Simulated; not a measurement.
# Run report: C3H11InO, single-point calculation

C3H11InO, computed with RKS wPBEh/def2-mTZVPP.

Some settings of this run were made unusual or wrong on purpose. The geometry comes from this level: PBE0-D4/def2-TZVP. Figures and captions count atoms from 1; the log counts them from 0 in places.

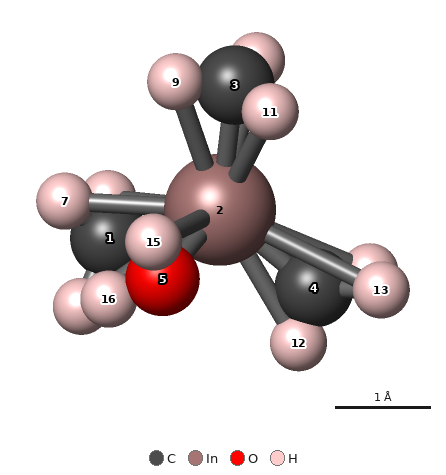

Figure 1. The structure as given in the input (ball-and-stick view, seen at a tilt; atoms are numbered from 1 in the order of the input). Sticks mark near contacts. Bond lengths as drawn: C–H 0.58 to 0.91 Å, C–In 1.30 to 1.52 Å, H–In 1.64 to 2.05 Å, H–O 0.62 to 0.79 Å and In–O 1.54 Å.

Input:
```yaml
crystal:
  periodic: [false, false, false]
  atoms:
    - {symbol: C, position_ang: [-0.877418, 0.839220, -0.760926]}
    - {symbol: In, position_ang: [0.050878, -0.109761, -0.239116]}
    - {symbol: C, position_ang: [1.498269, 0.253186, 0.065116]}
    - {symbol: C, position_ang: [-0.369637, -1.339416, -0.270650]}
    - {symbol: O, position_ang: [-0.415620, 0.199372, 1.200460]}
    - {symbol: H, position_ang: [-1.602717, 0.847251, -0.476353]}
    - {symbol: H, position_ang: [-0.575373, 1.432301, -0.435525]}
    - {symbol: H, position_ang: [-0.736702, 1.000056, -1.525542]}
    - {symbol: H, position_ang: [1.343834, 0.845020, 0.234686]}
    - {symbol: H, position_ang: [1.658173, 0.128105, -0.475565]}
    - {symbol: H, position_ang: [1.529760, -0.189724, 0.530961]}
    - {symbol: H, position_ang: [-0.951362, -1.405573, -0.122152]}
    - {symbol: H, position_ang: [0.034570, -1.993081, 0.164251]}
    - {symbol: H, position_ang: [-0.227006, -1.833090, -1.023744]}
    - {symbol: H, position_ang: [0.108760, 0.445364, 1.738178]}
    - {symbol: H, position_ang: [-0.848690, 0.641464, 1.196653]}
basis:
  gaussian: {orbitals: def2-mTZVPP}
hamiltonian: {xc: {name: wPBEh}}
output: {forces: true}
```

Hardware: 4 threads of Arm Neoverse V2, 23 GiB of memory available, shared host.

Launched with:
```bash
dft run in.yaml --threads 4 --pin off --events-out ev --progress --plain --max-ram 11315MiB
```

Log:
```
Functional definition: wPBEh
  name "wPBEh"
  cite "Heyd, Scuseria & Ernzerhof, J. Chem. Phys. 118, 8207 (2003) doi:10.1063/1.1564060"
  cite "Krukau, Vydrov, Izmaylov & Scuseria, J. Chem. Phys. 125, 224106 (2006) doi:10.1063/1.2404663"
  cite "Heyd & Scuseria, J. Chem. Phys. 120, 7274 (2004) doi:10.1063/1.1668634"
  cite "Ernzerhof & Perdew, J. Chem. Phys. 109, 3313 (1998) doi:10.1063/1.476928"
  cite "Perdew, Burke & Ernzerhof, Phys. Rev. Lett. 77, 3865 (1996) doi:10.1103/PhysRevLett.77.3865"
  parent pbe
  parameter a = 0.25
  parameter omega = 0.11/bohr
  exchange = wpbe_x - a*pbe_x_sr(omega) + a*exact_x_sr(omega)
  correlation = pbe_c
1686 factors; integrals over basis functions are off by at most 6.8e-4 eV
110 factors; integrals over basis functions are off by at most 2.1e-7 eV
mean field evaluation 1: about -10339.7146 eV, gradient 1.6e2 eV
mean field evaluation 2: about -10255.0635 eV, gradient 2.2e2 eV
mean field evaluation 4: about -10384.8930 eV, gradient 1.5e1 eV
mean field evaluation 8: about -10386.0647 eV, gradient 2.5e0 eV
mean field evaluation 16: about -10386.0761 eV, gradient 4.7e-4 eV
mean field -10386.07608555 eV, -381.6812562089 hartree, gradient 7.0e-5 eV, S^2 0.000000; 0 other end points of the search recorded, 0 dependent functions left out
the calculation of the forces begins
reference -10386.07615040 eV, -381.6812585920 hartree; 29, 29 occupied and 143, 143 virtual orbitals, 1686 factors
Total energy: -10386.07615040 eV, -381.6812585920 hartree
Atom 0 at    -0.877418     0.839220    -0.760926 Å, force   -25.402625     6.975887   -20.967417 eV/Å
Atom 1 at     0.050878    -0.109761    -0.239116 Å, force    34.772581    23.984439   -21.983640 eV/Å
Atom 2 at     1.498269     0.253186     0.065116 Å, force    17.134977    10.673556    33.738666 eV/Å
Atom 3 at    -0.369637    -1.339416    -0.270650 Å, force    47.442431   -61.251324   -22.018904 eV/Å
Atom 4 at    -0.415620     0.199372     1.200460 Å, force    26.230226   -44.091359    26.484099 eV/Å
Atom 5 at    -1.602717     0.847251    -0.476353 Å, force   -26.412987    -0.071605     7.871675 eV/Å
Atom 6 at    -0.575373     1.432301    -0.435525 Å, force    12.763510    30.307806    14.451869 eV/Å
Atom 7 at    -0.736702     1.000056    -1.525542 Å, force     1.745677     5.363803   -24.103819 eV/Å
Atom 8 at     1.343834     0.845020     0.234686 Å, force   -12.684200    64.342575    18.332279 eV/Å
Atom 9 at     1.658173     0.128105    -0.475565 Å, force    31.638958   -20.074074   -90.243672 eV/Å
Atom 10 at     1.529760    -0.189724     0.530961 Å, force     6.898480   -43.454029    46.489750 eV/Å
Atom 11 at    -0.951362    -1.405573    -0.122152 Å, force   -81.498797   -10.368721    20.171136 eV/Å
Atom 12 at     0.034570    -1.993081     0.164251 Å, force     5.493641   -10.131112     7.507664 eV/Å
Atom 13 at    -0.227006    -1.833090    -1.023744 Å, force     0.086888    -5.479784    -8.654184 eV/Å
Atom 14 at     0.108760     0.445364     1.738178 Å, force    11.561492     4.383249    12.658449 eV/Å
Atom 15 at    -0.848690     0.641464     1.196653 Å, force   -49.770251    48.890692     0.266050 eV/Å
Dipole moment:    -0.397914     0.203046     0.540923 e Å
```

What the run reported:

```csv
quantity,value
outcome,converged
total energy,−10386.0762 eV
SCF solution under orbital rotations,stable
largest force (length of the vector),97.713 eV/Å
dipole moment,3.37 D
wall time,3.8 s (CPU time 14 s)
peak memory,0.56 GiB
```

What went wrong:

The input was spoiled on purpose: squeeze. The run converged all the same; its numbers are those of the faulty input and shouldn't be used.
